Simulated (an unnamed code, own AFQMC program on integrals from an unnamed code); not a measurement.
# AlBH (doublet): quantum Monte Carlo beside coupled cluster at distance B1–Al2 = 2.591 Å, 6-31G

How near does AFQMC come to the top of the ladder for AlBH (doublet)?

Program: unnamed code, Gaussian basis, and an in-house AFQMC program on its integrals; all values are calculated. Level of theory: 6-31G, frozen cores. These are calculated values, not measurements.

Plan: Full CI; PBE (unrestricted); CCSD(T) on UHF; r2SCAN (unrestricted); PBE0 (unrestricted); B3LYP (unrestricted); Full CI; wB97M-V (unrestricted); B2PLYP (unrestricted); Full CI (quartet); CCSDT(Q) on UHF; CCSDTQ on UHF; Phaseless AFQMC, CISD trial on UHF; Phaseless AFQMC, first-order trial on UHF; CCSD(T) on ROHF; Full CI; CCSDT(Q) on ROHF; CCSDTQ on ROHF; Phaseless AFQMC, CISD trial on ROHF; Phaseless AFQMC, first-order trial on ROHF; Phaseless AFQMC, single-determinant trial on ROHF.

2 further runs of the same task are left out: 2 that didn't finish.

### 1 The system

The geometry derives from a PBE0/def2-TZVP stationary point (not a proven minimum). One bond is set to the value named and the two fragments are kept rigid.

3 atoms, charge 0, spin multiplicity 2.

Atoms are counted from 1 here; the program's logs count them from 0.

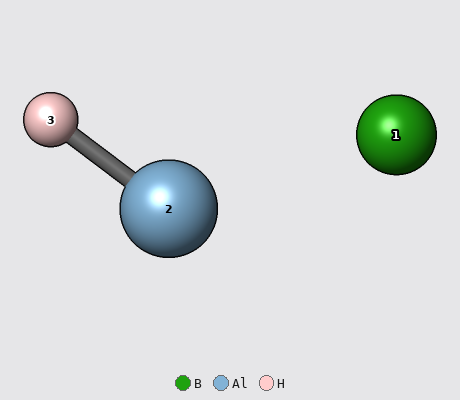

The geometry (boron green, aluminium light blue, hydrogen pink); atoms are numbered from 1 in the order of the file.

As a file:

```xyz
3

B     0.0000   -0.1809    1.8846
Al    0.0000    0.1131   -0.6897
H     0.0000   -1.0864   -1.7505
```

### 2 Full CI

Input file in.yaml:

```yaml
crystal:
  periodic: [false, false, false]
  atoms:
    - {symbol: B, position_ang: [0.000000, -0.180894, 1.884558]}
    - {symbol: Al, position_ang: [0.000000, 0.113065, -0.689713]}
    - {symbol: H, position_ang: [0.000000, -1.086405, -1.750532]}
basis:
  gaussian: {orbitals: 6-31G}
magnetization: {spin_polarized: false, initial_magnetization: 1}
correlation: {method: fci, electrons: outside_noble_gas}
```

On the command line:

```bash
$ dft run in.yaml --threads 1 --pin off --events-out ev --progress --plain --max-ram 16896MiB --backend cuda --devices 0, --max-vram 18GiB
```

Log, cut to the lines that bear on the results:

```text
Functional definition: HF
  name "HF"
  cite "Fock, Z. Phys. 61, 126 (1930) doi:10.1007/BF01340294"
  parent pbe
[...]
504 factors; integrals over basis functions are off by at most 1.6e-7 eV
[...]
mean field -7264.10077073 eV, -266.9507795399 hartree, gradient 2.2e-6 eV, S^2 0.750000; 16 other end points of the search recorded, 0 dependent functions left out
[...]
determinant -7264.10077073 eV, -266.9507795399 hartree, with singles and doubles -7266.88164504 eV, -267.0529747858 hartree
determinant -7263.89877240 eV, -266.9433562383 hartree, with singles and doubles -7266.78829156 eV, -267.0495441087 hartree
determinant -7261.40970335 eV, -266.8518846379 hartree, with singles and doubles -7265.02256501 eV, -266.9846548549 hartree
determinant -7264.10077073 eV, -266.9507795399 hartree, with singles and doubles -7266.88609700 eV, -267.0531383923 hartree
determinant -7263.89877240 eV, -266.9433562383 hartree, with singles and doubles -7266.78790532 eV, -267.0495299148 hartree
unrestricted determinant -7264.41539551 eV, -266.9623417876 hartree, S^2 1.5034
6 core orbitals not correlated: weight in the atoms' cores, before any rotation towards them, 1.000 or more for the frozen orbitals, at most 0.000 for the correlated occupied ones
reference -7264.10077073 eV, -266.9507795399 hartree; 4, 3 occupied and 14, 15 virtual orbitals, 504 factors
state -7267.03689556 eV, -267.0586801371 hartree
Total energy: -7267.03689556 eV, -267.0586801371 hartree
```

Run time: 8 s. Hardware: 1 × NVIDIA H100 80GB HBM3 with 1 thread of AMD EPYC 7R13 (Zen 3), shared host; peak host memory 1.5 GiB.

From the report: 1,249,920 determinants, symmetry A'.

### 3 PBE (unrestricted)

in.yaml, as its differences from that of step 2:

```diff
@@ -8,3 +8,4 @@
   gaussian: {orbitals: 6-31G}
-magnetization: {spin_polarized: false, initial_magnetization: 1}
-correlation: {method: fci, electrons: outside_noble_gas}
+magnetization: {spin_polarized: true, initial_magnetization: 1}
+hamiltonian: {xc: {name: PBE}}
+output: {orbitals: {seedname: orbitals}}
```

On the command line:

```bash
$ dft run in.yaml --threads 1 --pin off --events-out ev --progress --plain --max-ram 5632MiB --backend cpu
```

Log, cut to the lines that bear on the results:

```text
Functional definition: PBE
  name "PBE"
  cite "Perdew, Burke & Ernzerhof, Phys. Rev. Lett. 77, 3865 (1996) doi:10.1103/PhysRevLett.77.3865"
  parent pbe
[...]
296 factors; integrals over basis functions are off by at most 1.5e-4 eV
[...]
mean field -7277.79831491 eV, -267.4541550042 hartree, gradient 7.2e-6 eV, S^2 0.770503; 12 other end points of the search recorded, 0 dependent functions left out
reference -7277.79835216 eV, -267.4541563730 hartree; 10, 9 occupied and 14, 15 virtual orbitals, 296 factors
Total energy: -7277.79835216 eV, -267.4541563730 hartree
```

It took 2.3 s on 1 thread of AMD EPYC 7R13 (Zen 3), shared host; peak memory 1.5 GiB.

From the report: ⟨S²⟩ of the determinant 0.771 (pure doublet: 0.75).

### 4 CCSD(T) on UHF

in.yaml, as its differences from that of step 3:

```diff
@@ -9,3 +9,2 @@
 magnetization: {spin_polarized: true, initial_magnetization: 1}
-hamiltonian: {xc: {name: PBE}}
-output: {orbitals: {seedname: orbitals}}
+correlation: {method: ccsd_t, electrons: outside_noble_gas, hamiltonian_folder: ham}
```

On the command line:

```bash
$ dft run in.yaml --threads 1 --pin off --events-out ev --progress --plain --max-ram 16896MiB --backend cuda --devices 0, --max-vram 18GiB
```

Log, cut to the lines that bear on the results:

```text
Functional definition: HF
  name "HF"
  cite "Fock, Z. Phys. 61, 126 (1930) doi:10.1007/BF01340294"
  parent pbe
[...]
296 factors; integrals over basis functions are off by at most 1.5e-4 eV
[...]
mean field -7264.41533195 eV, -266.9623394517 hartree, gradient 8.2e-6 eV, S^2 1.503413; 16 other end points of the search recorded, 0 dependent functions left out
[...]
reference -7264.40577504 eV, -266.9619882417 hartree; 4, 3 occupied and 14, 15 virtual orbitals, 296 factors
second order -1.42566757 eV of doubles, -0.00000000 eV of singles
cycle   1  -2.47332180 eV  change    3.1e-6 eV  update   4.7e-6
[...]
cycle   3  -2.47331605 eV  change    2.6e-6 eV  update   2.7e-6
perturbative correction -0.08680390 eV, -0.0031899843 hartree
Total energy: -7266.96589498 eV, -267.0560709143 hartree
```

Wall time 10 s (1 × NVIDIA H100 80GB HBM3 with 1 thread of AMD EPYC 7R13 (Zen 3), shared host); peak host memory 1.5 GiB.

From the report: ⟨S²⟩ of the determinant 1.157 (pure doublet: 0.75); correlation -2.5601 eV; T1 0.078; largest double amplitude 0.14.

This run also writes the integrals to the folder ham.

### 5 r2SCAN (unrestricted)

in.yaml, as its differences from that of step 4:

```diff
@@ -9,2 +9,2 @@
 magnetization: {spin_polarized: true, initial_magnetization: 1}
-correlation: {method: ccsd_t, electrons: outside_noble_gas, hamiltonian_folder: ham}
+hamiltonian: {xc: {name: r2SCAN}}
```

On the command line:

```bash
$ dft run in.yaml --threads 1 --pin off --events-out ev --progress --plain --max-ram 5632MiB --backend cpu
```

Log, cut to the lines that bear on the results:

```text
Functional definition: r2SCAN
  name "r2SCAN"
  cite "Furness, Kaplan, Ning, Perdew & Sun, J. Phys. Chem. Lett. 11, 8208 (2020) doi:10.1021/acs.jpclett.0c02405"
  cite "Furness, Kaplan, Ning, Perdew & Sun, J. Phys. Chem. Lett. 11, 9248 (2020) doi:10.1021/acs.jpclett.0c03077"
  parent r2scan
[...]
296 factors; integrals over basis functions are off by at most 1.5e-4 eV
[...]
mean field -7281.29045357 eV, -267.5824887327 hartree, gradient 7.1e-6 eV, S^2 0.885968; 17 other end points of the search recorded, 0 dependent functions left out
reference -7281.29046794 eV, -267.5824892609 hartree; 10, 9 occupied and 14, 15 virtual orbitals, 296 factors
Total energy: -7281.29046794 eV, -267.5824892609 hartree
```

Wall time 9 s (1 thread of AMD EPYC 7R13 (Zen 3), shared host); peak memory 1.5 GiB.

From the report: ⟨S²⟩ of the determinant 0.886 (pure doublet: 0.75).

### 6 PBE0 (unrestricted)

in.yaml, as its differences from that of step 5:

```diff
@@ -9,2 +9,3 @@
 magnetization: {spin_polarized: true, initial_magnetization: 1}
-hamiltonian: {xc: {name: r2SCAN}}
+hamiltonian: {xc: {name: PBE0}}
+output: {orbitals: {seedname: orbitals}}
```

Launched as before.

Log, cut to the lines that bear on the results:

```text
Functional definition: PBE0
  name "PBE0"
  cite "Adamo & Barone, J. Chem. Phys. 110, 6158 (1999) doi:10.1063/1.478522"
  cite "Perdew, Burke & Ernzerhof, Phys. Rev. Lett. 77, 3865 (1996) doi:10.1103/PhysRevLett.77.3865"
  parent pbe
[...]
296 factors; integrals over basis functions are off by at most 1.5e-4 eV
[...]
mean field -7278.45553705 eV, -267.4783074721 hartree, gradient 4.2e-6 eV, S^2 0.849232; 5 other end points of the search recorded, 0 dependent functions left out
reference -7278.45556518 eV, -267.4783085060 hartree; 10, 9 occupied and 14, 15 virtual orbitals, 296 factors
Total energy: -7278.45556518 eV, -267.4783085060 hartree
```

It took 1.2 s on 1 thread of AMD EPYC 7R13 (Zen 3), shared host; peak memory 1.5 GiB.

From the report: ⟨S²⟩ of the determinant 0.849 (pure doublet: 0.75).

### 7 B3LYP (unrestricted)

in.yaml, as its differences from that of step 6:

```diff
@@ -9,3 +9,2 @@
 magnetization: {spin_polarized: true, initial_magnetization: 1}
-hamiltonian: {xc: {name: PBE0}}
-output: {orbitals: {seedname: orbitals}}
+hamiltonian: {xc: {name: B3LYP}}
```

Launched as before.

Log, cut to the lines that bear on the results:

```text
Functional definition: B3LYP
  name "B3LYP"
  cite "Stephens, Devlin, Chabalowski & Frisch, J. Phys. Chem. 98, 11623 (1994) doi:10.1021/j100096a001"
  cite "Becke, Phys. Rev. A 38, 3098 (1988) doi:10.1103/PhysRevA.38.3098"
  cite "Lee, Yang & Parr, Phys. Rev. B 37, 785 (1988) doi:10.1103/PhysRevB.37.785"
  cite "Vosko, Wilk & Nusair, Can. J. Phys. 58, 1200 (1980) doi:10.1139/p80-159"
[...]
296 factors; integrals over basis functions are off by at most 1.5e-4 eV
[...]
mean field -7283.42726308 eV, -267.6610150339 hartree, gradient 4.3e-6 eV, S^2 0.795690; 7 other end points of the search recorded, 0 dependent functions left out
reference -7283.42747728 eV, -267.6610229055 hartree; 10, 9 occupied and 14, 15 virtual orbitals, 296 factors
Total energy: -7283.42747728 eV, -267.6610229055 hartree
```

Wall time 1.9 s (1 thread of AMD EPYC 7R13 (Zen 3), shared host); peak memory 1.5 GiB.

From the report: ⟨S²⟩ of the determinant 0.796 (pure doublet: 0.75).

### 8 Full CI

Input file in.yaml:

```yaml
hamiltonian:
  integrals:
    folder: ../ham
correlation: {method: fci}
```

On the command line:

```bash
$ dft run in.yaml --threads 1 --pin off --events-out ev --progress --plain --max-ram 16896MiB --backend cuda --devices 0, --max-vram 18GiB
```

Log:

```text
Functional definition: HF
  name "HF"
  cite "Fock, Z. Phys. 61, 126 (1930) doi:10.1007/BF01340294"
  parent pbe
  exchange = exact_x
  correlation = 0
reference -7264.40577504 eV, -266.9619882417 hartree; 4, 3 occupied and 14, 15 virtual orbitals, 296 factors
state -7267.03683388 eV, -267.0586778706 hartree
Total energy: -7267.03683388 eV, -267.0586778706 hartree
```

Wall time 7 s (1 × NVIDIA H100 80GB HBM3 with 1 thread of AMD EPYC 7R13 (Zen 3), shared host); peak host memory 1.5 GiB.

From the report: 1,249,920 determinants.

### 9 wB97M-V (unrestricted)

Input file in.yaml:

```yaml
crystal:
  periodic: [false, false, false]
  atoms:
    - {symbol: B, position_ang: [0.000000, -0.180894, 1.884558]}
    - {symbol: Al, position_ang: [0.000000, 0.113065, -0.689713]}
    - {symbol: H, position_ang: [0.000000, -1.086405, -1.750532]}
basis:
  gaussian: {orbitals: 6-31G}
magnetization: {spin_polarized: true, initial_magnetization: 1}
hamiltonian: {xc: {name: wB97M-V}}
output: {orbitals: {seedname: orbitals}}
```

On the command line:

```bash
$ dft run in.yaml --threads 1 --pin off --events-out ev --progress --plain --max-ram 5632MiB --backend cpu
```

Log, cut to the lines that bear on the results:

```text
Functional definition: wB97M-V
  name "wB97M-V"
  cite "Mardirossian & Head-Gordon, J. Chem. Phys. 144, 214110 (2016) doi:10.1063/1.4952647"
  cite "Becke, J. Chem. Phys. 107, 8554 (1997) doi:10.1063/1.475007"
  cite "Vydrov & Van Voorhis, J. Chem. Phys. 133, 244103 (2010) doi:10.1063/1.3521275"
  # Of w^i u^j: cxij and so on, Table III.
[...]
  gx(w, u) = 1 - cx + cx01*u + cx10*w
[...]
296 factors; integrals over basis functions are off by at most 1.5e-4 eV
121 factors; integrals over basis functions are off by at most 6.9e-6 eV
[...]
mean field -7281.69607589 eV, -267.5973950780 hartree, gradient 6.5e-6 eV, S^2 0.778906; 5 other end points of the search recorded, 0 dependent functions left out
reference -7281.69611619 eV, -267.5973965591 hartree; 10, 9 occupied and 14, 15 virtual orbitals, 296 factors
Total energy: -7281.69611619 eV, -267.5973965591 hartree
```

It took 3.9 s on 1 thread of AMD EPYC 7R13 (Zen 3), shared host; peak memory 1.5 GiB.

From the report: ⟨S²⟩ of the determinant 0.779 (pure doublet: 0.75).

### 10 B2PLYP (unrestricted)

in.yaml, as its differences from that of step 9:

```diff
@@ -9,3 +9,3 @@
 magnetization: {spin_polarized: true, initial_magnetization: 1}
-hamiltonian: {xc: {name: wB97M-V}}
-output: {orbitals: {seedname: orbitals}}
+hamiltonian: {xc: {name: B2PLYP}}
+correlation: {electrons: outside_noble_gas}
```

Launched as before.

Log, cut to the lines that bear on the results:

```text
Functional definition: B2PLYP
  name "B2PLYP"
  cite "Grimme, J. Chem. Phys. 124, 034108 (2006) doi:10.1063/1.2148954"
  cite "Becke, Phys. Rev. A 38, 3098 (1988) doi:10.1103/PhysRevA.38.3098"
  cite "Lee, Yang & Parr, Phys. Rev. B 37, 785 (1988) doi:10.1103/PhysRevB.37.785"
[...]
296 factors; integrals over basis functions are off by at most 1.5e-4 eV
[...]
mean field -7277.47200621 eV, -267.4421633807 hartree, gradient 3.7e-6 eV, S^2 0.929610; 6 other end points of the search recorded, 0 dependent functions left out
6 core orbitals not correlated: weight in the atoms' cores, before any rotation towards them, 1.000 or more for the frozen orbitals, at most 0.000 for the correlated occupied ones
reference -7277.47214104 eV, -267.4421683356 hartree; 4, 3 occupied and 14, 15 virtual orbitals, 296 factors
second order -2.23058762 eV of doubles, -0.00000000 eV of singles
Total energy: -7278.07439970 eV, -267.4643009331 hartree
```

Run time: 1.4 s. Hardware: 1 thread of AMD EPYC 7R13 (Zen 3), shared host; peak memory 1.5 GiB.

From the report: ⟨S²⟩ of the determinant 0.930 (pure doublet: 0.75).

### 11 Full CI (quartet)

in.yaml, as its differences from that of step 10:

```diff
@@ -8,4 +8,3 @@
   gaussian: {orbitals: 6-31G}
-magnetization: {spin_polarized: true, initial_magnetization: 1}
-hamiltonian: {xc: {name: B2PLYP}}
-correlation: {electrons: outside_noble_gas}
+magnetization: {spin_polarized: false, initial_magnetization: 3}
+correlation: {method: fci, electrons: outside_noble_gas}
```

On the command line:

```bash
$ dft run in.yaml --threads 1 --pin off --events-out ev --progress --plain --max-ram 16896MiB --backend cuda --devices 0, --max-vram 18GiB
```

Log, cut to the lines that bear on the results:

```text
Functional definition: HF
  name "HF"
  cite "Fock, Z. Phys. 61, 126 (1930) doi:10.1007/BF01340294"
  parent pbe
[...]
506 factors; integrals over basis functions are off by at most 1.6e-7 eV
[...]
mean field -7263.99673058 eV, -266.9469561351 hartree, gradient 2.5e-6 eV, S^2 3.750000; 9 other end points of the search recorded, 0 dependent functions left out
[...]
determinant -7263.70087573 eV, -266.9360836698 hartree, with singles and doubles -7265.62400260 eV, -267.0067572789 hartree
6 core orbitals not correlated: weight in the atoms' cores, before any rotation towards them, 1.000 or more for the frozen orbitals, at most 0.000 for the correlated occupied ones
reference -7263.99673058 eV, -266.9469561351 hartree; 5, 2 occupied and 13, 16 virtual orbitals, 506 factors
state -7266.36264211 eV, -267.0339017802 hartree
Total energy: -7266.36264211 eV, -267.0339017802 hartree
```

It took 6 s on 1 × NVIDIA H100 80GB HBM3 with 1 thread of AMD EPYC 7R13 (Zen 3), shared host; peak host memory 1.5 GiB.

From the report: 658,896 determinants, symmetry A''.

### 12 CCSDT(Q) on UHF

in.yaml, as its differences from that of step 11:

```diff
@@ -8,3 +8,3 @@
   gaussian: {orbitals: 6-31G}
-magnetization: {spin_polarized: false, initial_magnetization: 3}
-correlation: {method: fci, electrons: outside_noble_gas}
+magnetization: {spin_polarized: true, initial_magnetization: 1}
+correlation: {method: ccsdt_q, electrons: outside_noble_gas}
```

Launched as before.

Log, cut to the lines that bear on the results:

```text
Functional definition: HF
  name "HF"
  cite "Fock, Z. Phys. 61, 126 (1930) doi:10.1007/BF01340294"
  parent pbe
[...]
504 factors; integrals over basis functions are off by at most 1.6e-7 eV
[...]
mean field -7264.41539554 eV, -266.9623417885 hartree, gradient 7.9e-8 eV, S^2 1.503416; 15 other end points of the search recorded, 0 dependent functions left out
[...]
reference -7264.40582725 eV, -266.9619901604 hartree; 4, 3 occupied and 14, 15 virtual orbitals, 504 factors
second order -1.42568079 eV of doubles, -0.00000000 eV of singles
cycle   1  -1.89758437 eV  change   -4.7e-1 eV  update   9.0e-2
[...]
cycle  38  -2.62321146 eV  change    1.9e-7 eV  update   6.5e-7
perturbative correction -0.00754665 eV, -0.0002773343 hartree
Total energy: -7267.03658536 eV, -267.0586687377 hartree
```

Wall time 8 s (1 × NVIDIA H100 80GB HBM3 with 1 thread of AMD EPYC 7R13 (Zen 3), shared host); peak host memory 1.5 GiB.

From the report: ⟨S²⟩ of the determinant 1.157 (pure doublet: 0.75); correlation -2.6308 eV; T1 0.094; largest double amplitude 0.20.

### 13 CCSDTQ on UHF

in.yaml, as its differences from that of step 12:

```diff
@@ -9,2 +9,2 @@
 magnetization: {spin_polarized: true, initial_magnetization: 1}
-correlation: {method: ccsdt_q, electrons: outside_noble_gas}
+correlation: {method: ccsdtq, electrons: outside_noble_gas}
```

Same command.

Log, cut to the lines that bear on the results:

```text
Functional definition: HF
  name "HF"
  cite "Fock, Z. Phys. 61, 126 (1930) doi:10.1007/BF01340294"
  parent pbe
[...]
504 factors; integrals over basis functions are off by at most 1.6e-7 eV
[...]
mean field -7264.41539554 eV, -266.9623417885 hartree, gradient 7.9e-8 eV, S^2 1.503416; 15 other end points of the search recorded, 0 dependent functions left out
[...]
6 core orbitals not correlated: weight in the atoms' cores, before any rotation towards them, 1.000 or more for the frozen orbitals, at most 0.000 for the correlated occupied ones
reference -7264.40582725 eV, -266.9619901604 hartree; 4, 3 occupied and 14, 15 virtual orbitals, 504 factors
second order -1.42568079 eV of doubles, -0.00000000 eV of singles
cycle   1  -1.89758516 eV  change   -4.7e-1 eV  update   9.0e-2
[...]
cycle   3  -2.63088889 eV  change    4.4e-7 eV  update   8.6e-7
Total energy: -7267.03671614 eV, -267.0586735437 hartree
```

Run time: 23 s. Hardware: 1 × NVIDIA H100 80GB HBM3 with 1 thread of AMD EPYC 7R13 (Zen 3), shared host; peak host memory 1.5 GiB.

From the report: ⟨S²⟩ of the determinant 1.157 (pure doublet: 0.75); correlation -2.6309 eV; T1 0.094; largest double amplitude 0.20.

### 14 Phaseless AFQMC, CISD trial on UHF

It reads the integrals that the CCSD(T) run on this determinant wrote.

On the command line:

```bash
$ afqmc ham --method phaseless --trial cisd --walkers 4000 --populations 20 --least-time 60 --time-step 0.005 --steps-per-block 50 --equilibration-blocks 28 --max-blocks 4000 --target-error 0.00016 --factor-cut 1e-05 --start spin_pure --seed 5333 --release-times 0.24,0.51,0.99,1.62,2.4 --release-step 0.03 --release-every 3 --taylor-order 6
```

Log:

```text
orbitals 18  electrons 4 3  factors 108 of 296
reference energy -266.96198824 Eh
CCSD correlation -0.09089247 Eh in 23 cycles, weight of the determinant in the CISD state 0.7898
energy of the start -267.045800 Eh
 block  time / (1/Eh)  mean weight  energy / Eh
     1     0.250  1.0000  -267.047195
     2     0.500  1.0000  -267.048515
     3     0.750  1.0000  -267.049669
     4     1.000  1.0000  -267.050594
     5     1.250  0.9999  -267.051454
     6     1.500  1.0000  -267.052414
     7     1.750  1.0000  -267.052895
     8     2.000  0.9999  -267.053352
     9     2.250  0.9999  -267.054226
    10     2.500  1.0000  -267.054547
    11     2.750  1.0000  -267.054980
    13     3.250  1.0002  -267.055700
    15     3.750  0.9999  -267.055793
    17     4.250  1.0000  -267.055795
    19     4.750  0.9997  -267.056092
    21     5.250  1.0001  -267.056072
    23     5.750  0.9999  -267.056622
    25     6.250  1.0000  -267.057057
    27     6.750  1.0001  -267.056969
    29     7.250  0.9999  -267.056853
    31     7.750  1.0000  -267.056579
    33     8.250  1.0002  -267.056909
    35     8.750  1.0000  -267.056846
    37     9.250  0.9999  -267.056817
    39     9.750  0.9999  -267.057130
    41    10.250  1.0000  -267.057096
    43    10.750  1.0001  -267.056806
    45    11.250  1.0002  -267.057126
    47    11.750  1.0000  -267.056697
    49    12.250  1.0000  -267.056647
    51    12.750  0.9997  -267.057257
    53    13.250  0.9998  -267.056907
    55    13.750  0.9999  -267.056581
    57    14.250  1.0000  -267.056897
    59    14.750  1.0001  -267.057487
    61    15.250  1.0001  -267.056888
    63    15.750  1.0000  -267.056963
    65    16.250  1.0001  -267.056981
    67    16.750  0.9998  -267.056678
    69    17.250  1.0001  -267.057136
    71    17.750  0.9995  -267.056703
    73    18.250  0.9999  -267.057452
    75    18.750  1.0001  -267.056961
    77    19.250  0.9999  -267.057064
    79    19.750  0.9999  -267.057098
    81    20.250  1.0001  -267.056938
    83    20.750  0.9999  -267.056285
    85    21.250  1.0000  -267.055986
    87    21.750  1.0001  -267.056752
error from the spread of 20 populations
released: time / (1/Eh)  energy / Eh  error  mean overlap
  0.24  -267.057062  0.000072  1.0013
  0.51  -267.057254  0.000074  1.0015
  0.99  -267.058338  0.000731  0.9996
  1.62  -267.057688  0.000194  0.9986
  2.40  -267.057990  0.000053  0.9962
energy -267.056928 +/- 0.000074 Eh
```

Energy -7266.9892 ± 0.0020 eV. Caveats: constraint bias not in the error.

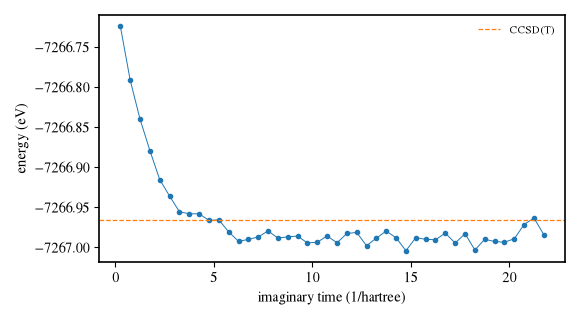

Block energies along the walk.

[end of part 1 of 2]
